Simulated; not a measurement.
**CH₇BCl₂OSi: a spread of methods and bases**

Aim: run CH₇BCl₂OSi under a spread of inputs, and see what each costs and gives.

Program: an electronic-structure code, Gaussian basis. Level of theory: the settings change from run to run. These are calculated values, not measurements.

### Step 1. The geometry

The structure was relaxed beforehand with PBE0-D4 in a triple-zeta def2 set.

SMILES `C[B-](Cl)(Cl)[OH+][SiH3]`, 13 atoms, charge 0, spin multiplicity 1.

Atoms are counted from 1 here; the program's logs count them from 0.

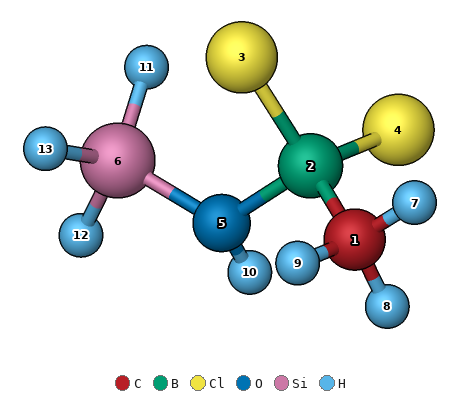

The structure; colours as in the key; atoms are numbered from 1 in the order of the file.

### Step 2. BLYP/def2-TZVPD

This run has D4 dispersion, relativity set to scalar.

in.yaml reads:

```yaml
crystal:
  periodic: [false, false, false]
  atoms:
    - {symbol: C, position_ang: [-1.594288, 0.296790, 1.265946]}
    - {symbol: B, position_ang: [-0.734601, -0.488659, 0.204864]}
    - {symbol: Cl, position_ang: [0.382342, -1.781045, 0.906657]}
    - {symbol: Cl, position_ang: [-1.675611, -1.093777, -1.256256]}
    - {symbol: O, position_ang: [0.347839, 0.534479, -0.434444]}
    - {symbol: Si, position_ang: [1.918572, 0.015559, -0.940266]}
    - {symbol: H, position_ang: [-2.328476, -0.373823, 1.718106]}
    - {symbol: H, position_ang: [-2.152931, 1.120591, 0.810287]}
    - {symbol: H, position_ang: [-0.972964, 0.701274, 2.069218]}
    - {symbol: H, position_ang: [-0.095868, 1.149025, -1.032360]}
    - {symbol: H, position_ang: [1.839938, -1.234974, -1.711963]}
    - {symbol: H, position_ang: [2.290500, 1.149384, -1.824050]}
    - {symbol: H, position_ang: [2.796048, -0.029624, 0.238963]}
basis:
  gaussian: {orbitals: def2-TZVPD}
hamiltonian: {xc: {name: BLYP}, dispersion: d4, pseudopotentials: {relativity: scalar}}
output: {forces: true}
```

Command:

```bash
> dft run in.yaml --threads 4 --pin off --events-out ev --progress --plain --max-ram 11315MiB
```

What it wrote:

```text
Functional definition: BLYP
  name "BLYP"
  cite "Becke, Phys. Rev. A 38, 3098 (1988) doi:10.1103/PhysRevA.38.3098"
  cite "Lee, Yang & Parr, Phys. Rev. B 37, 785 (1988) doi:10.1103/PhysRevB.37.785"
  parameter beta = 0.0042
  parameter a = 0.04918
  parameter b = 0.132
  parameter c = 0.2533
  parameter d = 0.349
  exchange = b88_x(beta = beta)
  correlation = lyp_c(a = a, b = b, c = c, d = d)
1715 factors; their error is unknown
mean field evaluation 1: about -36871.7714 eV, gradient 8.6e1 eV
mean field evaluation 2: about -36809.8371 eV, gradient 1.7e2 eV
mean field evaluation 4: about -36885.9554 eV, gradient 1.7e1 eV
mean field evaluation 8: about -36886.6159 eV, gradient 3.0e-1 eV
mean field evaluation 16: about -36886.5819 eV, gradient 5.8e-3 eV
mean field -36886.58186518 eV, -1355.5568809222 hartree, gradient 2.8e-5 eV, S^2 0.000000; 0 other end points of the search recorded, 0 dependent functions left out
the calculation of the forces begins
reference -36886.58232531 eV, -1355.5568978315 hartree; 37, 37 occupied and 275, 275 virtual orbitals, 1715 factors
Total energy: -36887.42895192 eV, -1355.5880107856 hartree
Relativity: scalar
Atom 0 at    -1.594288     0.296790     1.265946 Å, force    -0.014072     0.002192     0.018611 eV/Å
Atom 1 at    -0.734601    -0.488659     0.204864 Å, force    -0.194210     0.040012     0.190405 eV/Å
Atom 2 at     0.382342    -1.781045     0.906657 Å, force     0.221428    -0.394811     0.266014 eV/Å
Atom 3 at    -1.675611    -1.093777    -1.256256 Å, force    -0.278298    -0.163561    -0.389106 eV/Å
Atom 4 at     0.347839     0.534479    -0.434444 Å, force     0.126073     0.043108     0.310849 eV/Å
Atom 5 at     1.918572     0.015559    -0.940266 Å, force     0.499516    -0.085163    -0.195211 eV/Å
Atom 6 at    -2.328476    -0.373823     1.718106 Å, force    -0.131841    -0.091695     0.094513 eV/Å
Atom 7 at    -2.152931     1.120591     0.810287 Å, force    -0.098331     0.150241    -0.056758 eV/Å
Atom 8 at    -0.972964     0.701274     2.069218 Å, force     0.085097     0.081716     0.145112 eV/Å
Atom 9 at    -0.095868     1.149025    -1.032360 Å, force    -0.266198     0.399570    -0.358061 eV/Å
Atom 10 at     1.839938    -1.234974    -1.711963 Å, force     0.015242    -0.018126    -0.015558 eV/Å
Atom 11 at     2.290500     1.149384    -1.824050 Å, force     0.013360     0.035877    -0.027119 eV/Å
Atom 12 at     2.796048    -0.029624     0.238963 Å, force     0.022234     0.000642     0.016309 eV/Å
Dipole moment:     0.512639     0.672818    -0.236608 e Å
```

It took 7.5 s on 4 threads of Arm Neoverse V1, shared host; peak memory 0.61 GiB.

Largest force 0.599 eV/Å, dipole 4.22 D.

### Step 3. LC-wPBE/def2-SVP

Set apart from the defaults: high accuracy.

in.yaml, as its differences from that of step 2:

```diff
@@ -17,4 +17,4 @@
 basis:
-  gaussian: {orbitals: def2-TZVPD}
-hamiltonian: {xc: {name: BLYP}, dispersion: d4, pseudopotentials: {relativity: scalar}}
-output: {forces: true}
+  gaussian: {orbitals: def2-SVP}
+hamiltonian: {xc: {name: LC-wPBE}}
+accuracy: high
```

The command is unchanged.

What it wrote:

```text
Functional definition: LC-wPBE
  name "LC-wPBE"
  cite "Vydrov & Scuseria, J. Chem. Phys. 125, 234109 (2006) doi:10.1063/1.2409292"
  cite "Heyd & Scuseria, J. Chem. Phys. 120, 7274 (2004) doi:10.1063/1.1668634"
  cite "Ernzerhof & Perdew, J. Chem. Phys. 109, 3313 (1998) doi:10.1063/1.476928"
  cite "Perdew, Burke & Ernzerhof, Phys. Rev. Lett. 77, 3865 (1996) doi:10.1103/PhysRevLett.77.3865"
  parent pbe
  parameter omega = 0.4/bohr
  exchange = pbe_x_sr(omega) + exact_x_lr(omega)
  correlation = pbe_c
3029 factors; integrals over basis functions are off by at most 4.5e-9 eV
738 factors; integrals over basis functions are off by at most 2.7e-9 eV
mean field evaluation 1: about -36772.4968 eV, gradient 4.1e1 eV
mean field evaluation 2: about -36774.3939 eV, gradient 3.3e1 eV
mean field evaluation 4: about -36776.2902 eV, gradient 1.7e0 eV
mean field evaluation 8: about -36776.3127 eV, gradient 6.0e-2 eV
mean field evaluation 16: about -36776.3127 eV, gradient 1.7e-5 eV
mean field -36776.31270130 eV, -1351.5045638927 hartree, gradient 2.8e-8 eV, S^2 0.000000; 0 other end points of the search recorded, 0 dependent functions left out
reference -36776.31270130 eV, -1351.5045638927 hartree; 37, 37 occupied and 94, 94 virtual orbitals, 3029 factors
Total energy: -36776.31270130 eV, -1351.5045638927 hartree
```

Wall time 6 s (4 threads of Arm Neoverse V1, shared host); peak memory 0.61 GiB.

### Step 4. wB97X/6-31++G**

This run has multiplicity 3, atoms shaken by 0.15 Å, the search for lower states set to off.

in.yaml reads:

```yaml
crystal:
  periodic: [false, false, false]
  atoms:
    - {symbol: C, position_ang: [-1.721959, 0.306616, 0.966094]}
    - {symbol: B, position_ang: [-0.904906, -0.540856, 0.475109]}
    - {symbol: Cl, position_ang: [0.347499, -1.831710, 0.794348]}
    - {symbol: Cl, position_ang: [-1.688364, -1.298103, -1.101894]}
    - {symbol: O, position_ang: [0.190565, 0.561374, -0.368871]}
    - {symbol: Si, position_ang: [1.988106, -0.106781, -1.021398]}
    - {symbol: H, position_ang: [-2.417932, -0.379595, 1.577772]}
    - {symbol: H, position_ang: [-2.132882, 1.199143, 0.914597]}
    - {symbol: H, position_ang: [-0.977076, 0.758874, 1.979148]}
    - {symbol: H, position_ang: [-0.035986, 0.974661, -0.925460]}
    - {symbol: H, position_ang: [1.630365, -1.243490, -1.715553]}
    - {symbol: H, position_ang: [2.376203, 1.249579, -1.799491]}
    - {symbol: H, position_ang: [2.887970, -0.141213, 0.476349]}
basis:
  gaussian: {orbitals: "6-31++G**"}
magnetization: {spin_polarized: true, initial_magnetization: 2}
hamiltonian: {xc: {name: wB97X}}
scf: {lower_state_search: off}
```

Launched as before.

What it wrote:

```text
Functional definition: wB97X
  name "wB97X"
  cite "Chai & Head-Gordon, J. Chem. Phys. 128, 084106 (2008) doi:10.1063/1.2834918"
  cite "Becke, J. Chem. Phys. 107, 8554 (1997) doi:10.1063/1.475007"
  parameter omega = 0.3/bohr
  parameter cx = 0.157706
  parameter cx1 = 0.726479
  parameter cx2 = 1.04760
  parameter cx3 = -5.70635
  parameter cx4 = 13.2794
  parameter css1 = -4.33879
  parameter css2 = 18.2308
  parameter css3 = -31.7430
  parameter css4 = 17.2901
  parameter cos1 = 2.37031
  parameter cos2 = -11.3995
  parameter cos3 = 6.58405
  parameter cos4 = -3.78132
  # The coefficients of nought are those of the uniform gas.
  exchange = spin_sum(e_x_unif_sr(omega)*poly(b97_u_x, 1 - cx, cx1, cx2, cx3, cx4)) + cx*exact_x_sr(omega)
      + exact_x_lr(omega)
  correlation = spin_sum(e_c_pw_same_spin*poly(b97_u_same, 1, css1, css2, css3, css4))
      + integral(e_c_pw_opposite_spin*poly(b97_u_opposite, 1, cos1, cos2, cos3, cos4))
these checks for a lower state are left out or cut short: stability, starts, cluster_reference, orbital_swaps, neighbouring_geometries, increment
1474 factors; integrals over basis functions are off by at most 9.5e-4 eV
416 factors; integrals over basis functions are off by at most 2.6e-5 eV
mean field evaluation 1: about -36773.3849 eV, gradient 5.1e1 eV
mean field evaluation 2: about -36756.0234 eV, gradient 8.0e1 eV
mean field evaluation 4: about -36783.8692 eV, gradient 5.2e0 eV
mean field evaluation 8: about -36784.2570 eV, gradient 7.4e-1 eV
mean field evaluation 16: about -36784.2988 eV, gradient 8.1e-2 eV
mean field evaluation 32: about -36784.3022 eV, gradient 6.6e-3 eV
mean field evaluation 64: about -36784.3022 eV, gradient 1.3e-5 eV
mean field -36784.30219538 eV, -1351.7981723845 hartree, gradient 8.2e-6 eV, S^2 2.009398; 0 other end points of the search recorded, 0 dependent functions left out
reference -36784.30215415 eV, -1351.7981708695 hartree; 38, 36 occupied and 130, 132 virtual orbitals, 1474 factors
Total energy: -36784.30215415 eV, -1351.7981708695 hartree
Checks for a lower state left out: stability, starts, cluster_reference, orbital_swaps, neighbouring_geometries, increment
```

Wall time 30 s (4 threads of Arm Neoverse V1, shared host); peak memory 0.65 GiB.

⟨S²⟩ 2.009.

### Step 5. B97M-V/STO-3G

Options: atoms shaken by 0.08 Å, a point charge of 0.50 e beside it.

in.yaml reads:

```yaml
crystal:
  periodic: [false, false, false]
  atoms:
    - {symbol: C, position_ang: [-1.539645, 0.299272, 1.347614]}
    - {symbol: B, position_ang: [-0.772629, -0.643753, 0.172560]}
    - {symbol: Cl, position_ang: [0.488468, -1.801269, 0.939739]}
    - {symbol: Cl, position_ang: [-1.797822, -1.105256, -1.183741]}
    - {symbol: O, position_ang: [0.343569, 0.458640, -0.326641]}
    - {symbol: Si, position_ang: [2.014438, -0.049531, -0.914482]}
    - {symbol: H, position_ang: [-2.458073, -0.399541, 1.643057]}
    - {symbol: H, position_ang: [-2.061491, 1.092156, 0.830446]}
    - {symbol: H, position_ang: [-1.145247, 0.609620, 1.994550]}
    - {symbol: H, position_ang: [-0.194338, 1.274433, -1.120210]}
    - {symbol: H, position_ang: [1.712697, -1.330465, -1.744268]}
    - {symbol: H, position_ang: [2.366930, 1.139661, -1.802736]}
    - {symbol: H, position_ang: [2.793091, -0.157232, 0.253435]}
basis:
  gaussian: {orbitals: STO-3G, point_charges: [{charge: 0.50, position_ang: [6.807, -0.766, -0.981]}]}
hamiltonian: {xc: {name: B97M-V}}
output: {forces: true}
```

Same command.

What it wrote:

```text
Functional definition: B97M-V
  name "B97M-V"
  cite "Mardirossian & Head-Gordon, J. Chem. Phys. 142, 074111 (2015) doi:10.1063/1.4907719"
  cite "Becke, J. Chem. Phys. 107, 8554 (1997) doi:10.1063/1.475007"
  cite "Vydrov & Van Voorhis, J. Chem. Phys. 133, 244103 (2010) doi:10.1063/1.3521275"
  # Of w^i u^j: cxij and so on, Table III.
  parameter cx00 = 1.000
  parameter cx01 = 1.308
  parameter cx02 = 1.901
  parameter cx10 = 0.416
  parameter cx11 = 3.070
  parameter css00 = 1.000
  parameter css02 = -1.855
  parameter css10 = -5.668
  parameter css32 = -20.497
  parameter css42 = -20.364
  parameter cos00 = 1.000
  parameter cos01 = 1.573
  parameter cos03 = -6.298
  parameter cos10 = 2.535
  parameter cos32 = -6.427
  parameter b = 6.0
  parameter c = 0.01
  gx(w, u) = cx00 + cx01*u + cx02*u^2 + (cx10 + cx11*u)*w
  gss(w, u) = css00 + css02*u^2 + css10*w + (css32*w^3 + css42*w^4)*u^2
  gos(w, u) = cos00 + cos01*u + cos03*u^3 + cos10*w + cos32*w^3*u^2
  exchange = spin_sum(e_x_unif_s*gx(b97_w, b97_u_x))
  correlation = spin_sum(e_c_pw_mod_same_spin*gss(b97_w, b97_u_same))
      + integral(e_c_pw_mod_opposite_spin*gos(b97_w_opposite, b97_u_opposite)) + vv10(b, c)
610 factors; integrals over basis functions are off by at most 5.2e-5 eV
mean field evaluation 1: about -36378.6349 eV, gradient 2.4e1 eV
mean field evaluation 2: about -36378.8580 eV, gradient 2.4e1 eV
mean field evaluation 4: about -36380.9548 eV, gradient 5.4e-1 eV
mean field evaluation 8: about -36380.8478 eV, gradient 1.8e-2 eV
mean field -36380.84782894 eV, -1336.9714978890 hartree, gradient 9.0e-5 eV, S^2 0.000000; 0 other end points of the search recorded, 0 dependent functions left out
the calculation of the forces begins
reference -36380.84786847 eV, -1336.9714993420 hartree; 37, 37 occupied and 12, 12 virtual orbitals, 610 factors
Total energy: -36380.84786847 eV, -1336.9714993420 hartree
Atom 0 at    -1.539645     0.299272     1.347614 Å, force   -15.439702   -13.119330   -21.486524 eV/Å
Atom 1 at    -0.772629    -0.643753     0.172560 Å, force     1.518493     3.648829     3.592095 eV/Å
Atom 2 at     0.488468    -1.801269     0.939739 Å, force    -0.246365    -0.466999    -0.300971 eV/Å
Atom 3 at    -1.797822    -1.105256    -1.183741 Å, force    -0.746946    -0.792031    -1.397471 eV/Å
Atom 4 at     0.343569     0.458640    -0.326641 Å, force    -1.651562     3.338655    -4.068611 eV/Å
Atom 5 at     2.014438    -0.049531    -0.914482 Å, force    -3.127583    -0.141813    -2.570187 eV/Å
Atom 6 at    -2.458073    -0.399541     1.643057 Å, force     2.576568     1.960217     0.016123 eV/Å
Atom 7 at    -2.061491     1.092156     0.830446 Å, force     0.007161     0.545499    -0.289159 eV/Å
Atom 8 at    -1.145247     0.609620     1.994550 Å, force    12.718970     8.874287    20.101271 eV/Å
Atom 9 at    -0.194338     1.274433    -1.120210 Å, force     2.704926    -4.174512     3.706252 eV/Å
Atom 10 at     1.712697    -1.330465    -1.744268 Å, force     0.964924     1.799860     1.115411 eV/Å
Atom 11 at     2.366930     1.139661    -1.802736 Å, force    -0.163086    -1.373219     1.047156 eV/Å
Atom 12 at     2.793091    -0.157232     0.253435 Å, force     0.829407    -0.076797     0.519890 eV/Å
Dipole moment:     0.684607     0.801420    -0.531735 e Å
```

Wall time 4.3 s (4 threads of Arm Neoverse V1, shared host).

Largest force 29.533 eV/Å, dipole 5.67 D.

### Step 6. PBE-QIDH/def2-mTZVP

in.yaml reads:

```yaml
crystal:
  periodic: [false, false, false]
  atoms:
    - {symbol: C, position_ang: [-1.594288, 0.296790, 1.265946]}
    - {symbol: B, position_ang: [-0.734601, -0.488659, 0.204864]}
    - {symbol: Cl, position_ang: [0.382342, -1.781045, 0.906657]}
    - {symbol: Cl, position_ang: [-1.675611, -1.093777, -1.256256]}
    - {symbol: O, position_ang: [0.347839, 0.534479, -0.434444]}
    - {symbol: Si, position_ang: [1.918572, 0.015559, -0.940266]}
    - {symbol: H, position_ang: [-2.328476, -0.373823, 1.718106]}
    - {symbol: H, position_ang: [-2.152931, 1.120591, 0.810287]}
    - {symbol: H, position_ang: [-0.972964, 0.701274, 2.069218]}
    - {symbol: H, position_ang: [-0.095868, 1.149025, -1.032360]}
    - {symbol: H, position_ang: [1.839938, -1.234974, -1.711963]}
    - {symbol: H, position_ang: [2.290500, 1.149384, -1.824050]}
    - {symbol: H, position_ang: [2.796048, -0.029624, 0.238963]}
basis:
  gaussian: {orbitals: def2-mTZVP}
hamiltonian: {xc: {name: PBE-QIDH}}
```

The command is unchanged.

What it wrote:

```text
Functional definition: PBE-QIDH
  name "PBE-QIDH"
  cite "Brémond, Sancho-García, Pérez-Jiménez & Adamo, J. Chem. Phys. 141, 031101 (2014) doi:10.1063/1.4890314"
  cite "Perdew, Burke & Ernzerhof, Phys. Rev. Lett. 77, 3865 (1996) doi:10.1103/PhysRevLett.77.3865"
  parameter a = 3^(-1/3)
  parameter c = 1/3
  exchange = (1 - a)*pbe_x + a*exact_x
  correlation = (1 - c)*pbe_c + c*(mp2_os + mp2_ss)
1368 factors; integrals over basis functions are off by at most 1.0e-3 eV
mean field evaluation 1: about -36764.6363 eV, gradient 4.4e1 eV
mean field evaluation 2: about -36764.7162 eV, gradient 4.4e1 eV
mean field evaluation 4: about -36768.7074 eV, gradient 4.9e0 eV
mean field evaluation 8: about -36768.7587 eV, gradient 2.1e-1 eV
mean field evaluation 16: about -36768.7588 eV, gradient 5.0e-5 eV
mean field -36768.75884740 eV, -1351.2269648821 hartree, gradient 3.0e-6 eV, S^2 0.000000; 0 other end points of the search recorded, 0 dependent functions left out
18 core orbitals not correlated: weight in the atoms' cores, before any rotation towards them, 1.000 or more for the frozen orbitals, at most 0.000 for the correlated occupied ones
reference -36768.75886284 eV, -1351.2269654496 hartree; 19, 19 occupied and 112, 112 virtual orbitals, 1368 factors
second order -24.71838527 eV of doubles, -0.00000000 eV of singles
Total energy: -36776.99832460 eV, -1351.5297600842 hartree
```

Wall time 3.9 s (4 threads of Arm Neoverse V1, shared host); peak memory 0.4 GiB.

### Step 7. B97M-V/pcseg-2

in.yaml, as its differences from that of step 6:

```diff
@@ -17,3 +17,4 @@
 basis:
-  gaussian: {orbitals: def2-mTZVP}
-hamiltonian: {xc: {name: PBE-QIDH}}
+  gaussian: {orbitals: pcseg-2}
+hamiltonian: {xc: {name: B97M-V}}
+output: {forces: true}
```

Launched as before.

What it wrote:

```text
Functional definition: B97M-V
  name "B97M-V"
  cite "Mardirossian & Head-Gordon, J. Chem. Phys. 142, 074111 (2015) doi:10.1063/1.4907719"
  cite "Becke, J. Chem. Phys. 107, 8554 (1997) doi:10.1063/1.475007"
  cite "Vydrov & Van Voorhis, J. Chem. Phys. 133, 244103 (2010) doi:10.1063/1.3521275"
  # Of w^i u^j: cxij and so on, Table III.
  parameter cx00 = 1.000
  parameter cx01 = 1.308
  parameter cx02 = 1.901
  parameter cx10 = 0.416
  parameter cx11 = 3.070
  parameter css00 = 1.000
  parameter css02 = -1.855
  parameter css10 = -5.668
  parameter css32 = -20.497
  parameter css42 = -20.364
  parameter cos00 = 1.000
  parameter cos01 = 1.573
  parameter cos03 = -6.298
  parameter cos10 = 2.535
  parameter cos32 = -6.427
  parameter b = 6.0
  parameter c = 0.01
  gx(w, u) = cx00 + cx01*u + cx02*u^2 + (cx10 + cx11*u)*w
  gss(w, u) = css00 + css02*u^2 + css10*w + (css32*w^3 + css42*w^4)*u^2
  gos(w, u) = cos00 + cos01*u + cos03*u^3 + cos10*w + cos32*w^3*u^2
  exchange = spin_sum(e_x_unif_s*gx(b97_w, b97_u_x))
  correlation = spin_sum(e_c_pw_mod_same_spin*gss(b97_w, b97_u_same))
      + integral(e_c_pw_mod_opposite_spin*gos(b97_w_opposite, b97_u_opposite)) + vv10(b, c)
1654 factors; their error is unknown
mean field evaluation 1: about -36784.4120 eV, gradient 7.1e1 eV
mean field evaluation 2: about -36766.5962 eV, gradient 1.1e2 eV
mean field evaluation 4: about -36794.8558 eV, gradient 7.4e0 eV
mean field evaluation 8: about -36794.9764 eV, gradient 2.6e-1 eV
mean field evaluation 16: about -36794.9049 eV, gradient 5.1e-4 eV
mean field -36794.90485445 eV, -1352.1878129189 hartree, gradient 4.6e-5 eV, S^2 0.000000; 0 other end points of the search recorded, 0 dependent functions left out
the calculation of the forces begins
reference -36794.90494050 eV, -1352.1878160810 hartree; 37, 37 occupied and 253, 253 virtual orbitals, 1654 factors
Total energy: -36794.90494050 eV, -1352.1878160810 hartree
Atom 0 at    -1.594288     0.296790     1.265946 Å, force     0.006919    -0.005114    -0.003419 eV/Å
Atom 1 at    -0.734601    -0.488659     0.204864 Å, force    -0.209043     0.008784     0.185519 eV/Å
Atom 2 at     0.382342    -1.781045     0.906657 Å, force    -0.039109    -0.003838     0.046696 eV/Å
Atom 3 at    -1.675611    -1.093777    -1.256256 Å, force     0.009136     0.018674    -0.010354 eV/Å
Atom 4 at     0.347839     0.534479    -0.434444 Å, force     0.060986     0.066280    -0.183103 eV/Å
Atom 5 at     1.918572     0.015559    -0.940266 Å, force     0.027371     0.084591    -0.049214 eV/Å
Atom 6 at    -2.328476    -0.373823     1.718106 Å, force     0.148926     0.154355    -0.088023 eV/Å
Atom 7 at    -2.152931     1.120591     0.810287 Å, force     0.101715    -0.155224     0.103624 eV/Å
Atom 8 at    -0.972964     0.701274     2.069218 Å, force    -0.137694    -0.073739    -0.153107 eV/Å
Atom 9 at    -0.095868     1.149025    -1.032360 Å, force     0.123056    -0.134331     0.140838 eV/Å
Atom 10 at     1.839938    -1.234974    -1.711963 Å, force     0.025493     0.141784     0.082465 eV/Å
Atom 11 at     2.290500     1.149384    -1.824050 Å, force    -0.026188    -0.103676     0.076907 eV/Å
Atom 12 at     2.796048    -0.029624     0.238963 Å, force    -0.091567     0.001453    -0.148829 eV/Å
Dipole moment:     0.513903     0.714879    -0.250965 e Å
```

Run time: 20 s. Hardware: 4 threads of Arm Neoverse V1, shared host; peak memory 0.57 GiB.

Largest force 0.280 eV/Å, dipole 4.40 D.

(Part 1 of 2 ends here.)
